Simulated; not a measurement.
## Elastic-constant calculation of NbRu

- system: NbRu (Pm-3m, 2 atoms in the cell)
- method: DFT, PBEsol, PAW with the program's default frozen-core files, scalar-relativistic; elastic constants from stresses of strained cells, no spin polarisation

The structure derives from an entry of the Crystallography Open Database. It belongs to a series of runs on one base structure; here: under 2 GPa. Figures and captions count atoms from 1; the log counts them from 0 in places.

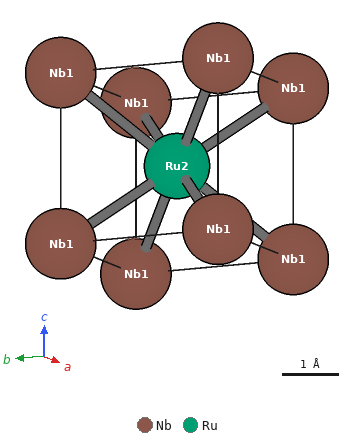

The input geometry (ball-and-stick view of the cell of the calculation, seen at an oblique angle; atoms are numbered from 1 in the order of the input). Near neighbours in the crystal (not all of them lie inside the picture): Nb has 8 Ru at 2.71 Å; Ru has 8 Nb at 2.71 Å.

The input
```yaml
crystal:
  lattice:
    - [3.13266461354, 0.0, 0.0]
    - [0.0, 3.13266461354, 0.0]
    - [0.0, 0.0, 3.13266461354]
  atoms:
    - { symbol: Nb, position: [0.0, 0.0, 0.0] }
    - { symbol: Ru, position: [0.5, 0.5, 0.5] }
kpoints:
  mp_grid: { grid: [16, 16, 16] }
scf:
  occupations: { method: fermi_dirac, width: 0.1 }
hamiltonian:
  xc: pbesol
  pseudopotentials: { kind: paw }
elastic:
  mode: relaxed_ion
  stencil: two_point
  amplitude: 0.005
```

Run as:
```bash
dft run input.yaml --threads 1 --pin off --max-ram 3072MiB --backend cpu --events-out ev --progress --plain --runs-dir out
```

Output
```
Engine: dft, x86_64-unknown-linux-gnu
Pseudopotentials: kind: paw
Pseudopotential: Nb, paw, valence charge 13, recommended cutoff 420 eV (normal), Nb.paw
Pseudopotential: Ru, paw, valence charge 16, recommended cutoff 420 eV (normal), Ru.paw
Functional definition: PBEsol
  exchange = pbesol_x
  correlation = pbesol_c
Crystal: 2 atoms, lattice volume = 30.743 Å³
Basis set: ecut = 420 eV, 619 PW (Γ), exchange–correlation on 48×48×48 points (8 copies of the dense FFT grid, shifted against one another)
Bands: 19, of which v1, the nominal top of the filled ones, is band 15 counted from 1 (14 counted from 0)
Symmetry: 48 space group operations
Space group: Pm-3m (ITA 221), of the structure as read, at distance tolerance 3.1e-5 Å
k-points: 165 of 4096
Non-local potential: Nb, projectors of the file, l = 0: 3, l = 1: 2, l = 2: 2, l = 3: 1
Non-local potential: Ru, projectors of the file, l = 0: 3, l = 1: 2, l = 2: 2, l = 3: 1
PAW form: soft (Blöchl's): semilocal exchange-correlation on the pseudo side does not see the compensation charge
PAW frozen core: Nb, regenerated for the run's functional, and the local potential with it (the file was generated under x = pbe(κ = 0.804, μ = 0.2195149727645171), c = pbe(β = 0.06672455060314922))
PAW frozen core: Ru, regenerated for the run's functional, and the local potential with it (the file was generated under x = pbe(κ = 0.804, μ = 0.2195149727645171), c = pbe(β = 0.06672455060314922))
PAW one-centre angular grid: Nb, 590 points (default); XC on 64 Gauss nodes
PAW one-centre angular grid: Ru, 590 points (default); XC on 64 Gauss nodes
Initial density: superposition of atomic densities (neutral atoms: chi_scale 0, normalization atom), corrected by the library's trained network
Initial wavefunctions: pseudopotential atomic-orbital guess
Functional: x = pbesol(κ = 0.804, μ = 0.12345679012345678), c = pbesol(β = 0.046)
SCF iter   1: F=—  HF=-10312.301307 eV  |F-HF|=—  |Δ(HF+E_count)|=         —  Δρ=9.44e-3  dr2=3.16e-2  ethr=1.77e-3  ⟨swp⟩=5.0  Hψ=12891  notcnv=0
preconditioner: auto → none  [metal: Δε(μ)=0.001 eV  Ē_g=5.253 eV  σ=0.100 eV  W_gap=0.00  n_scr=6 (ndim 8)  ℏωp=24.1 eV  f_vac=0.000  D(μ)=2.92/eV (n_scr^D=32)  sad-step TF]
SCF iter   2: F=—  HF=-10312.298611 eV  |F-HF|=—  |Δ(HF+E_count)|=   2.70e-3  Δρ=5.13e-3  dr2=1.06e-2  ethr=1.09e-4  ⟨swp⟩=1.2  Hψ=4489  notcnv=0
SCF iter   3: F=—  HF=-10312.297215 eV  |F-HF|=—  |Δ(HF+E_count)|=   1.40e-3  Δρ=6.45e-4  dr2=1.32e-4  ethr=3.66e-5  ⟨swp⟩=1.8  Hψ=4498  notcnv=0
SCF iter   4: F=—  HF=-10312.297205 eV  |F-HF|=—  |Δ(HF+E_count)|=   1.02e-5  Δρ=1.34e-4  dr2=3.22e-6  ethr=4.57e-7  ⟨swp⟩=2.0  Hψ=4683  notcnv=0
SCF iter   5: F=—  HF=-10312.297205 eV  |F-HF|=—  |Δ(HF+E_count)|=   1.21e-7  Δρ=1.23e-5  dr2=4.17e-8  ethr=1.11e-8  ⟨swp⟩=2.5  Hψ=5620  notcnv=0
SCF iter   6: F=—  HF=-10312.297205 eV  |F-HF|=—  |Δ(HF+E_count)|=   5.13e-9  Δρ=2.08e-6  dr2=1.52e-9  ethr=1.44e-10  ⟨swp⟩=2.3  Hψ=5336  notcnv=0
SCF iter   7: F=—  HF=-10312.297205 eV  |F-HF|=—  |Δ(HF+E_count)|=  1.66e-10  Δρ=3.71e-7  dr2=5.74e-11  ethr=5.22e-12  ⟨swp⟩=1.2  Hψ=3310  notcnv=0
SCF iter   8: F=—  HF=-10312.297205 eV  |F-HF|=—  |Δ(HF+E_count)|=  3.64e-12  Δρ=7.41e-8  dr2=2.31e-12  ethr=1.98e-13 (applied; sched 1.00e-12)  ⟨swp⟩=1.1  Hψ=3155  notcnv=0
SCF iter   9: F=-10312.297205 eV  HF=-10312.297205 eV  |F-HF|=1.82e-12  |Δ(HF+E_count)|=  3.64e-12  Δρ=5.53e-9  dr2=5.57e-15  ethr=1.00e-12  ⟨swp⟩=4.0  Hψ=11294  notcnv=0
SCF 1 converged in 9 iterations: F = -10312.297205 eV  dr2 = 5.57e-15
  greatest PAW one-centre occupation: 0.999 electrons in one spin orbital (limit 2), on the Ru atom at site 1 (counted from 0), in its partial waves of l = 0
Crystal: 2 atoms, lattice volume = 30.589 Å³
Symmetry: 16 space group operations
k-points: 405 of 4096
Initial density: handed on by an earlier stage of this run
Initial wavefunctions: those handed on with the density
iter 1 solved again at ethr=3.21e-6 eV; its pass at ethr=3.10e-3 eV (dr2=9.32e-4 eV) is discarded
SCF iter   1: F=—  HF=-10312.294980 eV  |F-HF|=—  |Δ(HF+E_count)|=         —  Δρ=1.46e-3  dr2=8.11e-4  ethr=3.21e-6  ⟨swp⟩=2.0  Hψ=39927  notcnv=0
preconditioner: auto → none  [metal: Δε(μ)=0.004 eV  Ē_g=5.274 eV  σ=0.100 eV  W_gap=0.01  n_scr=6 (ndim 8)  ℏωp=24.2 eV  f_vac=0.000  D(μ)=2.93/eV (n_scr^D=32)]
SCF iter   2: F=—  HF=-10312.294909 eV  |F-HF|=—  |Δ(HF+E_count)|=   7.11e-5  Δρ=5.58e-4  dr2=1.08e-4  ethr=2.80e-6  ⟨swp⟩=1.0  Hψ=7698  notcnv=0
SCF iter   3: F=—  HF=-10312.294898 eV  |F-HF|=—  |Δ(HF+E_count)|=   1.11e-5  Δρ=1.56e-4  dr2=8.10e-6  ethr=3.73e-7  ⟨swp⟩=1.0  Hψ=7699  notcnv=0
SCF iter   4: F=—  HF=-10312.294897 eV  |F-HF|=—  |Δ(HF+E_count)|=   1.66e-7  Δρ=3.43e-5  dr2=1.92e-7  ethr=2.79e-8  ⟨swp⟩=2.5  Hψ=12098  notcnv=0
SCF iter   5: F=—  HF=-10312.294897 eV  |F-HF|=—  |Δ(HF+E_count)|=   7.04e-7  Δρ=7.36e-6  dr2=5.20e-9  ethr=6.61e-10  ⟨swp⟩=2.1  Hψ=12155  notcnv=0
SCF iter   6: F=—  HF=-10312.294897 eV  |F-HF|=—  |Δ(HF+E_count)|=  6.04e-10  Δρ=1.02e-6  dr2=2.80e-10  ethr=1.79e-11  ⟨swp⟩=2.4  Hψ=12515  notcnv=0
SCF iter   7: F=—  HF=-10312.294897 eV  |F-HF|=—  |Δ(HF+E_count)|=  5.46e-11  Δρ=3.38e-7  dr2=3.92e-11  ethr=9.64e-13 (applied; sched 1.00e-12)  ⟨swp⟩=2.6  Hψ=12272  notcnv=0
SCF iter   8: F=—  HF=-10312.294897 eV  |F-HF|=—  |Δ(HF+E_count)|=  3.64e-12  Δρ=5.12e-8  dr2=6.51e-13  ethr=1.35e-13 (applied; sched 1.00e-12)  ⟨swp⟩=1.9  Hψ=9639  notcnv=0
SCF iter   9: F=-10312.294897 eV  HF=-10312.294897 eV  |F-HF|=1.82e-12  |Δ(HF+E_count)|=  1.82e-12  Δρ=9.26e-9  dr2=1.54e-14  ethr=1.00e-12  ⟨swp⟩=4.0  Hψ=27653  notcnv=0
SCF 2 converged in 9 iterations: F = -10312.294897 eV  dr2 = 1.54e-14
Crystal: 2 atoms, lattice volume = 30.896 Å³
iter 1 solved again at ethr=3.17e-9 eV; its pass at ethr=3.10e-3 eV (dr2=9.19e-7 eV) is discarded
SCF iter   1: F=—  HF=-10312.298663 eV  |F-HF|=—  |Δ(HF+E_count)|=         —  Δρ=7.22e-5  dr2=9.14e-7  ethr=3.17e-9  ⟨swp⟩=2.0  Hψ=37668  notcnv=0
preconditioner: auto → none  [metal: Δε(μ)=0.006 eV  Ē_g=5.214 eV  σ=0.100 eV  W_gap=0.02  n_scr=6 (ndim 8)  ℏωp=24.1 eV  f_vac=0.000  D(μ)=2.98/eV (n_scr^D=32)]
SCF iter   2: F=—  HF=-10312.298662 eV  |F-HF|=—  |Δ(HF+E_count)|=   1.94e-7  Δρ=1.91e-5  dr2=7.19e-8  ethr=3.15e-9  ⟨swp⟩=1.4  Hψ=9116  notcnv=0
SCF iter   3: F=—  HF=-10312.298662 eV  |F-HF|=—  |Δ(HF+E_count)|=   5.70e-9  Δρ=7.44e-6  dr2=1.10e-8  ethr=2.48e-10  ⟨swp⟩=1.1  Hψ=8002  notcnv=0
SCF iter   4: F=—  HF=-10312.298662 eV  |F-HF|=—  |Δ(HF+E_count)|=  5.24e-10  Δρ=1.35e-6  dr2=3.16e-10  ethr=3.78e-11  ⟨swp⟩=1.5  Hψ=8649  notcnv=0
SCF iter   5: F=—  HF=-10312.298662 eV  |F-HF|=—  |Δ(HF+E_count)|=  4.37e-11  Δρ=3.01e-7  dr2=1.40e-11  ethr=1.09e-12  ⟨swp⟩=2.2  Hψ=12752  notcnv=0
SCF iter   6: F=—  HF=-10312.298662 eV  |F-HF|=—  |Δ(HF+E_count)|=    0.00e0  Δρ=6.31e-8  dr2=3.11e-13  ethr=4.83e-14 (applied; sched 1.00e-12)  ⟨swp⟩=1.3  Hψ=8444  notcnv=0
SCF iter   7: F=-10312.298662 eV  HF=-10312.298662 eV  |F-HF|=1.82e-12  |Δ(HF+E_count)|=  3.64e-12  Δρ=1.36e-8  dr2=2.52e-14  ethr=1.00e-12  ⟨swp⟩=4.0  Hψ=27529  notcnv=0
SCF 3 converged in 7 iterations: F = -10312.298662 eV  dr2 = 2.52e-14
Crystal: 2 atoms, lattice volume = 30.742 Å³
Symmetry: 8 space group operations
k-points: 657 of 4096
iter 1 solved again at ethr=2.02e-7 eV; its pass at ethr=3.10e-3 eV (dr2=5.85e-5 eV) is discarded
SCF iter   1: F=—  HF=-10312.297024 eV  |F-HF|=—  |Δ(HF+E_count)|=         —  Δρ=5.65e-4  dr2=2.88e-5  ethr=2.02e-7  ⟨swp⟩=2.2  Hψ=64856  notcnv=0
preconditioner: auto → none  [metal: Δε(μ)=0.002 eV  Ē_g=5.246 eV  σ=0.100 eV  W_gap=0.01  n_scr=6 (ndim 8)  ℏωp=24.1 eV  f_vac=0.000  D(μ)=2.96/eV (n_scr^D=32)]
SCF iter   2: F=—  HF=-10312.297019 eV  |F-HF|=—  |Δ(HF+E_count)|=   4.66e-6  Δρ=2.44e-4  dr2=5.43e-6  ethr=9.92e-8  ⟨swp⟩=1.0  Hψ=12483  notcnv=0
SCF iter   3: F=—  HF=-10312.297018 eV  |F-HF|=—  |Δ(HF+E_count)|=   8.15e-7  Δρ=1.75e-5  dr2=2.92e-8  ethr=1.87e-8  ⟨swp⟩=1.0  Hψ=12485  notcnv=0
SCF iter   4: F=—  HF=-10312.297018 eV  |F-HF|=—  |Δ(HF+E_count)|=   3.47e-7  Δρ=1.74e-6  dr2=3.97e-10  ethr=1.01e-10  ⟨swp⟩=2.0  Hψ=21878  notcnv=0
SCF iter   5: F=—  HF=-10312.297018 eV  |F-HF|=—  |Δ(HF+E_count)|=  1.27e-11  Δρ=4.71e-7  dr2=2.02e-11  ethr=1.37e-12  ⟨swp⟩=2.8  Hψ=24366  notcnv=0
SCF iter   6: F=—  HF=-10312.297018 eV  |F-HF|=—  |Δ(HF+E_count)|=  3.64e-12  Δρ=1.34e-7  dr2=1.30e-12  ethr=6.98e-14 (applied; sched 1.00e-12)  ⟨swp⟩=2.6  Hψ=21451  notcnv=0
SCF iter   7: F=-10312.297018 eV  HF=-10312.297018 eV  |F-HF|=0.00e0  |Δ(HF+E_count)|=  1.82e-12  Δρ=2.27e-8  dr2=7.34e-14  ethr=1.00e-12  ⟨swp⟩=4.0  Hψ=44690  notcnv=0
SCF 4 converged in 7 iterations: F = -10312.297018 eV  dr2 = 7.34e-14
iter 1 solved again at ethr=5.12e-10 eV; its pass at ethr=3.10e-3 eV (dr2=1.49e-7 eV) is discarded
SCF iter   1: F=—  HF=-10312.297018 eV  |F-HF|=—  |Δ(HF+E_count)|=         —  Δρ=2.49e-5  dr2=1.45e-7  ethr=5.12e-10  ⟨swp⟩=2.2  Hψ=62412  notcnv=0
SCF iter   2: F=—  HF=-10312.297018 eV  |F-HF|=—  |Δ(HF+E_count)|=   1.96e-7  Δρ=9.04e-6  dr2=1.19e-8  ethr=5.01e-10  ⟨swp⟩=1.2  Hψ=13201  notcnv=0
SCF iter   3: F=—  HF=-10312.297018 eV  |F-HF|=—  |Δ(HF+E_count)|=  8.89e-10  Δρ=2.80e-6  dr2=1.29e-9  ethr=4.10e-11  ⟨swp⟩=1.1  Hψ=12792  notcnv=0
SCF iter   4: F=—  HF=-10312.297018 eV  |F-HF|=—  |Δ(HF+E_count)|=  1.20e-10  Δρ=5.26e-7  dr2=2.67e-11  ethr=4.46e-12  ⟨swp⟩=2.4  Hψ=20504  notcnv=0
SCF iter   5: F=—  HF=-10312.297018 eV  |F-HF|=—  |Δ(HF+E_count)|=  1.82e-12  Δρ=1.21e-7  dr2=1.63e-12  ethr=9.20e-14 (applied; sched 1.00e-12)  ⟨swp⟩=2.3  Hψ=19669  notcnv=0
SCF iter   6: F=—  HF=-10312.297018 eV  |F-HF|=—  |Δ(HF+E_count)|=  1.82e-12  Δρ=2.55e-8  dr2=1.36e-13  ethr=1.00e-12  ⟨swp⟩=4.0  Hψ=44752  notcnv=0
SCF iter   7: F=-10312.297018 eV  HF=-10312.297018 eV  |F-HF|=0.00e0  |Δ(HF+E_count)|=    0.00e0  Δρ=3.07e-9  dr2=1.61e-15  ethr=1.00e-12  ⟨swp⟩=3.8  Hψ=36101  notcnv=0
SCF 5 converged in 7 iterations: F = -10312.297018 eV  dr2 = 1.61e-15
SCF converged after 9 iterations
Free energy (F): -10312.297205 eV
Harris-Foulkes:  -10312.297205 eV  (|F-HF|=1.82e-12)
Internal energy: -10312.201770 eV  (E = F + TS)
E sigma→0 (E₀):  -10312.249487 eV
Entropy (-TS):   -0.095435 eV (-47.718 meV/atom)
Fermi energy:    21.553588 eV
--- Per-component energies (eV) ---
  E_band       = -123.434877
  E_kinetic    = 911.879228
  E_local      = -2022.885723  (includes V_loc(G=0)·N_el)
  E_nonlocal   = 465.921850
  E_hartree    = 653.010913
  E_xc         = -364.989883
  E_vxc        = -452.520159  (∫ρ·V_xc dr)
  E_paw        = -6417.436758  (= ΣΔE_a)
  E_vpaw       = -331.851707  (= ΣTr[D̂ρ^β])
  E_aug_tail   = -0.000195  (compensation charges beyond the density's cutoff)
  E_ewald      = -3538.143206
  E_core_change = 0.442005  (= ΣΔE_core)
  E_smearing   = -0.095435  (= −TS)
  E_closure    = -0.000000  (closes the sum)
  Σ components = -10312.297205   (vs F -10312.297205, Δ=0.00e0)
--- Forces (eV/Å), atoms counted from 1 ---
  atom   1  Nb    -0.00000000     0.00000000    -0.00000000
  atom   2  Ru     0.00000000    -0.00000000    -0.00000000
  max |Σ_I F_I| component: 1.55e-28 eV/Å
--- Stress (GPa, compression-positive) ---
        1.952703       0.000000       0.000000
       -0.000000       1.952703       0.000000
        0.000000       0.000000       1.952703
  P = ⅓ Tr σ = 1.9527 GPa (19.527 kbar)
--- Band table (eV; the first three rows and the last of 165) ---
  k-point 0: bands = ["-51.5115", "-33.8403", "-21.5114", "-21.5114", "-21.5114", "-9.7379", "-9.7379", "-9.7379", "13.7982", "15.5313", "15.5313", "19.1663", "19.1663", "19.1663", "22.4424", "22.4424", "25.1968", "25.1968", "25.1968"]
  k-point 1: bands = ["-51.5112", "-33.8392", "-21.5152", "-21.5107", "-21.5107", "-9.7564", "-9.7378", "-9.7378", "13.8861", "15.5747", "15.6045", "19.1597", "19.1597", "19.1959", "22.3399", "22.4799", "24.9411", "24.9411", "25.1352"]
  k-point 2: bands = ["-51.5102", "-33.8360", "-21.5262", "-21.5087", "-21.5087", "-9.8086", "-9.7373", "-9.7373", "14.1438", "15.7040", "15.8160", "19.1438", "19.1438", "19.2830", "22.0464", "22.5871", "24.3330", "24.3330", "24.9582"]
  k-point 164: bands = ["-51.4858", "-33.7311", "-21.6048", "-21.6048", "-21.6048", "-10.1148", "-10.1148", "-10.1148", "18.0059", "18.0059", "18.0059", "18.5476", "18.5476", "18.5476", "21.4017", "21.4017", "25.1479", "25.1479", "28.8569"]
--- Elastic constants: 2 strain directions × 2 members + reference (group order 48) ---
  dense FFT box of the reference and of every strained cell: 24×24×24
  strains applied: 11, 23; error gains: componentwise 1.00 (the most a stress slope's error grows in a printed constant), spectral 1.73 (1 for all six strains in a standard setting)
  C = ∂σ_k/∂η_j (tension-positive GPa; Voigt order 11 22 33 23 13 12):
       177.327    302.262    302.262     -0.000     -0.000     -0.000
       302.262    177.327    302.262     -0.000     -0.000     -0.000
       302.262    302.262    177.327     -0.000     -0.000     -0.000
        -0.000     -0.000     -0.000     76.524      0.000      0.000
         0.000      0.000     -0.000      0.000     76.524      0.000
        -0.000      0.000      0.000      0.000      0.000     76.524
  reference stress σ⁰ (GPa):     -1.953     -1.953     -1.953     -0.000     -0.000      0.000
  C* (energy form; C + prestress term) asymmetry max|C*_kj − C*_jk| = 5.684e-14 GPa — a small one proves nothing (zero by symmetry where the batch's group is 432, −43m or m−3m); a large one is finite-difference/SCF noise where every solve meets its electron count
  moduli (Voigt/Reuss/Hill, GPa): K = 260.62/260.62/260.62   G = 20.93/695.75/358.34   E = 737.16   ν = 0.029
  mechanically stable: NO (min eigenvalue of sym C = -124.93 GPa)
  strain η (Voigt 11):  stress-route row diagonal C_11 = 177.33 GPa, energy-path curvature d²(F+E_count+ΔE)/dδ²/Ω₀ = 176.89 GPa
         δ    σ_11 (GPa)             F (eV)   n_scf  n_hpsi   n_pw
    -5.000e-3      -2.8699      -10312.2948967       9  146644    624   relax 0 steps, max|allowed force component| 1.10e-29 eV/Å
     5.000e-3      -1.0966      -10312.2986623       7  117158    624   relax 0 steps, max|allowed force component| 1.01e-29 eV/Å
  strain η (Voigt 23):  stress-route row diagonal C_44 = 76.52 GPa, energy-path curvature d²(F+E_count+ΔE)/dδ²/Ω₀ = 77.50 GPa
         δ    σ_23 (GPa)             F (eV)   n_scf  n_hpsi   n_pw
    -5.000e-3      -0.3826      -10312.2970181       7  210287    624   relax 0 steps, max|allowed force component| 3.16e-30 eV/Å
     5.000e-3       0.3826      -10312.2970181       7  217503    624   relax 0 steps, max|allowed force component| 0.00e0 eV/Å
```

File elastic.tsv
```
# convention: tension-positive GPa; Voigt order 11 22 33 23 13 12; engineering shear strains; stresses and constants hold the Pulay correction, whose part of sigma0, of c and of each member's stress the lines and columns named pulay_correction_..._gpa give (of
# sigma0_gpa = -1.9527032064e0 -1.9527032064e0 -1.9527032064e0 -9.2644447322e-17 -0.0000000000e0 0.0000000000e0
# pulay_correction_sigma0_gpa = -3.3532364430e-2 -3.3532364430e-2 -3.3532364430e-2 -0.0000000000e0 -0.0000000000e0 -6.7854819816e-20
# c_energy_asymmetry_gpa = 5.6843418861e-14
# group_order = 48
# error_gain_componentwise = 1.0000000000e0	error_gain_spectral = 1.7320508076e0
# k_voigt_gpa = 2.6061699109e2	k_reuss_gpa = 2.6061699109e2	k_hill_gpa = 2.6061699109e2
# g_voigt_gpa = 2.0927595671e1	g_reuss_gpa = 6.9574636649e2	g_hill_gpa = 3.5833698108e2
# youngs_gpa = 7.3715771952e2	poisson = 2.8581696056e-2
# min_eigenvalue_gpa = -1.2493447938e2	stable = false
# k	c_k1_gpa	c_k2_gpa	c_k3_gpa	c_k4_gpa	c_k5_gpa	c_k6_gpa	c_energy_k1_gpa	c_energy_k2_gpa	c_energy_k3_gpa	c_energy_k4_gpa	c_energy_k5_gpa	c_energy_k6_gpa	pulay_correction_c_k1_gpa	pulay_correction_c_k2_gpa	pulay_correction_c_k3_gpa	pulay_correction_c_k4_gpa	pu
```

Summary

| quantity | value |
| --- | --- |
| outcome | converged |
| space group (tolerance 0.01 Å) | Pm-3m (221) |
| electrons treated | 29 |
| free energy | −10312.2972 eV |
| Fermi energy | 21.554 eV |
| pressure | 1.95 GPa |
| largest force (length of the vector) | under 0.001 eV/Å |
| hardware | 1 thread of Intel Xeon (Sapphire Rapids), 64 GiB of memory available, shared host |
| wall time | 55 s |
| peak memory | 0.65 GiB |
